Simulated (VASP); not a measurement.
# Nb: cell size against the level of theory, part 3 of 3

How close do the usual functionals, with and without dispersion, come to the cell of Nb? LASPH is on for some levels and off for others; the table marks which. The start is a cell from a database of measured crystal structures.

VASP 6.6.1, plane waves and PAW; the level of theory is named at each step.

Still holding for the runs below: This run has no spin polarisation. Its electron count is odd, so without a moment it is a metal by construction. The k-mesh is coarse for a metal.

So far, final volume (Å³): step 2 (relaxation, level LDA) 17.1; step 3 (relaxation, level PBEsol) 17.5; step 4 (relaxation, level PBE) 18.1; step 5 (relaxation, level r2SCAN) 18.0; step 6 (relaxation, level PBE + D3(BJ), PBE with D3(BJ)) 17.4.

### 7. Relaxation with r2SCAN + rVV10

This step: r2SCAN with rVV10; plane waves and PAW (Nb_sv) (VASP 6.6.1).

LUSE_VDW switches on a nonlocal correlation term for dispersion.

File INCAR:

```
SYSTEM = Nb
PREC = Accurate
ENCUT = 520
EDIFF = 1E-06
NELM = 100
ISMEAR = -1
SIGMA = 0.05
LREAL = .FALSE.
ALGO = Normal
METAGGA = R2SCAN
LUSE_VDW = .TRUE.
IVDW_NL = 2
BPARAM = 11.95
CPARAM = 0.0093
LASPH = .TRUE.
NBANDS = 12
LORBIT = 11
LWAVE = .FALSE.
LCHARG = .FALSE.
KPAR = 2
IBRION = 2
NSW = 60
ISIF = 3
EDIFFG = -0.01
```

File POSCAR:

```
Nb
1.0
   -1.6506050000      1.6506050000      1.6506050000
    1.6506050000     -1.6506050000      1.6506050000
    1.6506050000      1.6506050000     -1.6506050000
Nb
1
Direct
    0.0000000000      0.0000000000      0.0000000000
```

File KPOINTS:

```
Automatic mesh
0
Gamma
9 9 9
0 0 0
```

Potentials, in the order of the species: Nb_sv (PBE family, release 64).

Command:

```sh
$ mpirun -np 2 vasp_std
```

What it wrote:

```text
[banner, memory and clock lines left out]
running    2 mpi-ranks, on    1 nodes
[...]
|                                                                             |
|               ----> ADVICE to this user running VASP <----                  |
|                                                                             |
|     You have switched on vdW-DFT.                                           |
|     This routine was written and supplied by Jiri Klimes. We recommend      |
|     that you carefully read and cite the following publications:            |
|       J. Klimes, D.R. Bowler, A. Michelides                                 |
|          J. Phys.: Cond Matt. 22 022201 (2010)                              |
|       J. Klimes, D.R. Bowler, A. Michelides                                 |
|          Phys. Rev. B. 83, 195131 (2011)                                    |
|     and references therein.                                                 |
|                                                                             |

[...]
DAV:   5    -0.246455267268E+02   -0.49423E-03   -0.10983E-03  1276   0.217E-01    0.382E-02
Total rVV10 correction in eV:      0.2116946    13.0726378
Total rVV10 correction in eV:      0.2116946    13.0726378
DAV:   6    -0.246455320490E+02   -0.53223E-05   -0.89630E-05  1068   0.101E-01    0.241E-02
Total rVV10 correction in eV:      0.2116826    13.0726378
Total rVV10 correction in eV:      0.2116826    13.0726378
DAV:   7    -0.246455259385E+02    0.61105E-05   -0.98229E-06  1100   0.399E-02    0.291E-03
Total rVV10 correction in eV:      0.2116837    13.0726378
Total rVV10 correction in eV:      0.2116837    13.0726378
DAV:   8    -0.246455280720E+02   -0.21334E-05   -0.11077E-06   776   0.879E-03    0.173E-03
Total rVV10 correction in eV:      0.2116832    13.0726378
Total rVV10 correction in eV:      0.2116832    13.0726378
DAV:   9    -0.246455284054E+02   -0.33346E-06   -0.21158E-07   468   0.435E-03
Total rVV10 correction in eV:      0.2116832    13.0726378
Total rVV10 correction in eV:      0.2116832    13.0726378
Total rVV10 correction in eV:      0.2116833    13.0726378
Total rVV10 correction in eV:      0.2116833    13.0726378
   3 F= -.24645528E+02 E0= -.24639873E+02  d E =-.645154E-03
[...]
reached required accuracy - stopping structural energy minimisation
```

The job ended after 1.7 min (2 MPI ranks of AMD EPYC 7R43, shared host; peak memory 0.37 GiB).

From OUTCAR (step 7):

```text
  Total        0.0003670      0.0003670      0.0003670      0.0000000      0.0000000     -0.0000000
  in kB        0.0329508      0.0329508      0.0329508      0.0000000      0.0000000     -0.0000000
  external PRESSURE =       0.0329508 kB  Pullay stress =       0.0000000 kB

 POSITION                                       TOTAL-FORCE (eV/Angst)
 -----------------------------------------------------------------------------------
     -0.00000      0.00000      0.00000         0.000000     -0.000000     -0.000000
 -----------------------------------------------------------------------------------
    total drift:                               -0.000000      0.000000      0.000000

  FREE ENERGIE OF THE ION-ELECTRON SYSTEM (eV)
  ---------------------------------------------------
  free  energy   TOTEN  =       -24.6455284054 eV

  energy  without entropy=      -24.6342180958  energy(sigma->0) =      -24.63987325

[... 2 parts as in an earlier step ...]

[... 2 further parts left out ...]
[key lines of the parts left out:]
E-fermi :  11.2561
```

It ends at 17.84 Å³/atom, -0.8 % from the start, with 0.00 GPa left. The conventional cell has a = 3.292 Å. Against plain r2SCAN, the dispersion term moves a by -0.2 %.

### 8. Relaxation with PBEsol + D3(BJ)

This step: PBEsol with D3(BJ); plane waves and PAW (Nb_sv) (VASP 6.6.1).

Edit INCAR of step 7 so:

```diff
@@ -9,8 +9,4 @@
 ALGO = Normal
-METAGGA = R2SCAN
-LUSE_VDW = .TRUE.
-IVDW_NL = 2
-BPARAM = 11.95
-CPARAM = 0.0093
-LASPH = .TRUE.
+GGA = PS
+IVDW = 12
 NBANDS = 12
```

POSCAR is that of step 7.

KPOINTS is that of step 7.

Command:

```sh
$ mpirun -np 2 vasp_std
```

What it wrote:

```text
[... set-up lines as in an earlier step ...]
 entering main loop
       N       E                     dE             d eps       ncg     rms          rms(c)
[... 12 cycles as in an earlier step ...]
   1 F= -.11713449E+02 E0= -.11707516E+02  d E =-.117134E+02
[...]
2 F= -.11559009E+02 E0= -.11555405E+02  d E =0.154440E+00
[...]
3 F= -.11761008E+02 E0= -.11756149E+02  d E =-.475591E-01
[...]
4 F= -.11761132E+02 E0= -.11756339E+02  d E =-.476830E-01
[...]
reached required accuracy - stopping structural energy minimisation
```

It took 17 s on 2 MPI ranks; peak memory 0.23 GiB; 32 s of CPU time.

Parts of OUTCAR (step 8):

```text
 Edisp (eV)   -0.80489

 Edisp (eV)   -0.80732

  Total      -0.00856    -0.00856    -0.00856     0.00000    -0.00000     0.00000
  in kB      -0.81657    -0.81657    -0.81657     0.00000    -0.00000     0.00000
  external pressure =       -0.82 kB  Pullay stress =        0.00 kB

 POSITION                                       TOTAL-FORCE (eV/Angst)
 -----------------------------------------------------------------------------------
      0.00000      0.00000     -0.00000         0.000000      0.000000     -0.000000
 -----------------------------------------------------------------------------------
    total drift:                               -0.000000      0.000000      0.000000

  FREE ENERGIE OF THE ION-ELECTRON SYSTEM (eV)
  ---------------------------------------------------
  free  energy   TOTEN  =       -11.7611323078 eV

  energy  without entropy=      -11.7515451691  energy(sigma->0) =      -11.75633874

[... 2 parts as in an earlier step ...]

[... 2 further parts left out ...]
[key lines of the parts left out:]
E-fermi :  12.0753
```

It ends at 16.79 Å³/atom, -6.6 % from the start, with -0.08 GPa left. The conventional cell has a = 3.227 Å. Against plain PBEsol, the dispersion term moves a by -1.3 %.

### 9. Relaxation with RPBE

This step: RPBE; plane waves and PAW (Nb_sv) (VASP 6.6.1).

RPBE by itself binds more weakly than PBE and expands cells.

Edit INCAR of step 8 so:

```diff
@@ -9,4 +9,3 @@
 ALGO = Normal
-GGA = PS
-IVDW = 12
+GGA = RP
 NBANDS = 12
```

POSCAR is that of step 8.

KPOINTS is that of step 8.

Command:

```sh
$ mpirun -np 2 vasp_std
```

What it wrote:

```text
[... set-up lines as in an earlier step ...]
 entering main loop
       N       E                     dE             d eps       ncg     rms          rms(c)
DAV:   1     0.119806428762E+03    0.11981E+03   -0.73306E+03   840   0.109E+03
DAV:   2    -0.503672171596E+01   -0.12484E+03   -0.12023E+03   904   0.389E+02
DAV:   3    -0.976457052789E+01   -0.47278E+01   -0.44471E+01  1192   0.667E+01
DAV:   4    -0.100893849602E+02   -0.32481E+00   -0.32298E+00  1236   0.159E+01
[...]
DAV:  10    -0.970919845735E+01   -0.24318E-04   -0.29499E-05   984   0.769E-02    0.168E-02
DAV:  11    -0.970919044297E+01    0.80144E-05   -0.62496E-06  1088   0.433E-02    0.313E-03
DAV:  12    -0.970919023184E+01    0.21113E-06   -0.15892E-07   612   0.451E-03
   1 F= -.97091902E+01 E0= -.97032354E+01  d E =-.970919E+01
[...]
N       E                     dE             d eps       ncg     rms          rms(c)
DAV:   1    -0.102003828455E+02   -0.49119E+00   -0.13783E+01  1092   0.529E+01    0.530E+00
[...]
DAV:   9    -0.970044435824E+01   -0.90006E-06   -0.84714E-07   656   0.117E-02
   2 F= -.97004444E+01 E0= -.96944662E+01  d E =0.874587E-02
 trial-energy change:    0.008746  1 .order    0.008321   -0.024779    0.041422
 step:   0.3654(harm=  0.3743)  dis= 0.00000  next Energy=    -9.713696 (dE=-0.451E-02)
[...]
N       E                     dE             d eps       ncg     rms          rms(c)
DAV:   1    -0.990850021704E+01   -0.20806E+00   -0.54641E+00  1128   0.334E+01    0.347E+00
DAV:   2    -0.972976467276E+01    0.17874E+00   -0.41308E-01  1196   0.844E+00    0.109E+00
DAV:   3    -0.970619293866E+01    0.23572E-01   -0.15504E-01  1480   0.399E+00    0.639E-01
DAV:   4    -0.971004660923E+01   -0.38537E-02   -0.40367E-03  1160   0.685E-01    0.296E-01
DAV:   5    -0.971372879724E+01   -0.36822E-02   -0.10758E-02  1372   0.700E-01    0.147E-01
DAV:   6    -0.971361569527E+01    0.11310E-03   -0.35472E-04   996   0.225E-01    0.161E-02
DAV:   7    -0.971361724496E+01   -0.15497E-05   -0.92186E-05  1360   0.640E-02    0.114E-02
DAV:   8    -0.971361693804E+01    0.30692E-06   -0.67795E-07   760   0.101E-02
   3 F= -.97136169E+01 E0= -.97075501E+01  d E =-.442671E-02
[...]
reached required accuracy - stopping structural energy minimisation
```

The job ended after 12 s (2 MPI ranks; peak memory 0.21 GiB; 24 s of CPU time).

From OUTCAR (step 9):

```text
  Total       -0.0065196     -0.0065196     -0.0065196     -0.0000000     -0.0000000     -0.0000000
  in kB       -0.5681605     -0.5681605     -0.5681605     -0.0000000     -0.0000000     -0.0000000
  external PRESSURE =      -0.5681605 kB  Pullay stress =       0.0000000 kB

 POSITION                                       TOTAL-FORCE (eV/Angst)
 -----------------------------------------------------------------------------------
      0.00000      0.00000      0.00000        -0.000000      0.000000     -0.000000
 -----------------------------------------------------------------------------------
    total drift:                               -0.000000      0.000000      0.000000

  FREE ENERGIE OF THE ION-ELECTRON SYSTEM (eV)
  ---------------------------------------------------
  free  energy   TOTEN  =        -9.7136169380 eV

  energy  without entropy=       -9.7014832555  energy(sigma->0) =       -9.70755010

[... 2 parts as in an earlier step ...]

[... 2 further parts left out ...]
[key lines of the parts left out:]
E-fermi :  10.9781
```

It ends at 18.38 Å³/atom, +2.2 % from the start, with -0.06 GPa left. The conventional cell has a = 3.325 Å.

### 10. The cells as a table

This step: relaxed cells at several levels; plane waves and PAW (VASP 6.6.1).

No new run; the numbers come from the runs before.

Lengths are those of the conventional cell; cost is the wall time of each run, as given at its step, times its ranks, without the set-up around it; LASPH differs between rows, which moves results and costs too. Results by level, by row:

```csv
level,volume (Å³/atom),change from the start (%),a (Å),cost (core minutes),LASPH
LDA,17.12,-4.8,3.247,0.467,off
PBEsol,17.45,-3,3.268,0.5,off
PBE,18.07,0.5,3.306,0.387,off
r2SCAN,17.96,-0.1,3.3,1.83,on
PBE + D3(BJ),17.36,-3.5,3.262,0.54,off
r2SCAN + rVV10,17.84,-0.8,3.292,3.43,on
PBEsol + D3(BJ),16.79,-6.6,3.227,0.553,off
RPBE,18.38,2.2,3.325,0.413,off
```

### 11. Results

```
volume, LDA             : 17.12 Å³/atom
volume, PBEsol          : 17.45 Å³/atom
volume, PBE             : 18.07 Å³/atom
volume, r2SCAN          : 17.96 Å³/atom
volume, PBE + D3(BJ)    : 17.36 Å³/atom
volume, r2SCAN + rVV10  : 17.84 Å³/atom
volume, PBEsol + D3(BJ) : 16.79 Å³/atom
volume, RPBE            : 18.38 Å³/atom
```

**Reading.** For Nb the levels give volumes between 16.79 Å³/atom (PBEsol + D3(BJ)) and 18.38 Å³/atom (RPBE), a spread of 9.5 %, while the cost of the finished runs spans a factor of 8.9. Within 1 % of experiment on every length: PBE, r2SCAN, r2SCAN + rVV10 and RPBE. The nearest, PBE, is among the cheap ones. Thermal and zero-point expansion, often some tenths of a per cent in length, bear on this order: with the measured lengths lowered by an assumed 0.4 % the nearest becomes r2SCAN + rVV10. The costs hold the number of ionic steps as well as the price of the functional. The closing table has room for seven levels; RPBE stands in the table of levels alone. Adding D3(BJ) to PBE changes the volume by -3.9 % (a by -1.3 %). Adding rVV10 to r2SCAN changes the volume by -0.7 % (a by -0.2 %). Adding D3(BJ) to PBEsol changes the volume by -3.8 % (a by -1.3 %). Pairwise corrections of the D and TS kind ignore the screening in a metal, so they may overbind here. Within 0.02 Å all end in space group Im-3m; the runs can't lower the symmetry of the start. The k-sampling is coarse for a metal, so the Fermi level, pressures and the shape of the cell carry errors. LASPH is on for some levels and off for others, so differences between them are not the functional's alone. Each is a single relaxation on the plane waves of the start cell, so larger changes of volume carry a basis-set error that was not tested here.

Computed beside measured:

```
              quantity  measured             LDA          PBEsol             PBE          r2SCAN    PBE + D3(BJ)  r2SCAN + rVV10  PBEsol + D3(BJ)
lattice constant a (Å)    3.3058  3.247 (-1.8 %)  3.268 (-1.1 %)  3.306 (+0.0 %)  3.300 (-0.2 %)  3.262 (-1.3 %)  3.292 (-0.4 %)   3.227 (-2.4 %)
```

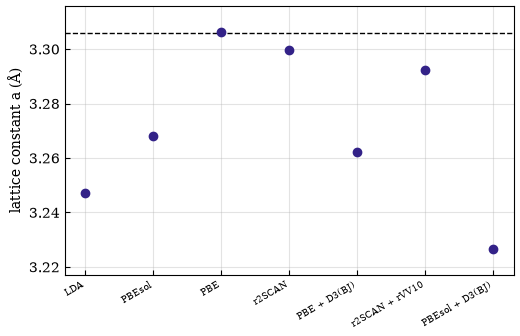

The lattice constant a by level; the dashed line is the measured value.

Measured values from pmc:8509643 (2021).

How well it matches: For the lattice constant a, of the levels listed nearest comes PBE (+0.0 %, good agreement) and farthest PBEsol + D3(BJ) (-2.4 %, a clear miss). The grades are ours: good and fair within 0.7 and 1.5 % for the lattice constant a. Zero-point motion and thermal expansion are not in the computed lattice constants.

[Lines on the potential files, build, host, timing and source positions are cut from VASP's logs without a mark.]

[Logs are printed without paths, hosts, clocks, repeated set-up lines and the standing remarks that a program may print on its own settings, such as how far it seeks lower states.]

[Hosts, paths, dates, database ids (printed as entryN), source tags and the programs' standing remarks are cut or masked in the printed files.]

[A measured line is paired with the nearest computed mode of its activity, which favours agreement.]

[In band tables of VASP the shares of atoms and orbitals are scaled to a sum of 1 inside the atoms' spheres.]
